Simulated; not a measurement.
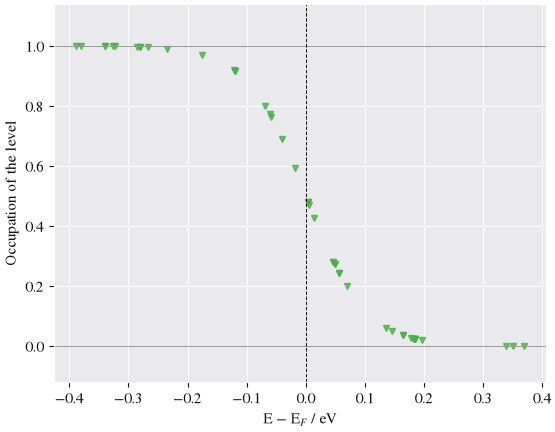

Occupations of the one-electron levels of the k mesh against their energy, from a run on LaAs$_{2}$Rh$_{2}$, space group P4/nmm (No. 129), 10 atoms in the cell, with the program.

Which smearing scheme was used (Fermi-Dirac, Gaussian, Methfessel-Paxton or cold), and about what width?

Fermi-Dirac smearing with a width of 0.05 eV. The occupations stay between 0 and 1 and have long exponential tails; the slope at the Fermi level is 1/(4 × width).

Timing: the run behind this (10 atoms in its input) needed 45 s of wall time on one thread of Arm Neoverse V2, with a peak memory of 0.68 GiB. The host was shared with other jobs. The program was a development build.
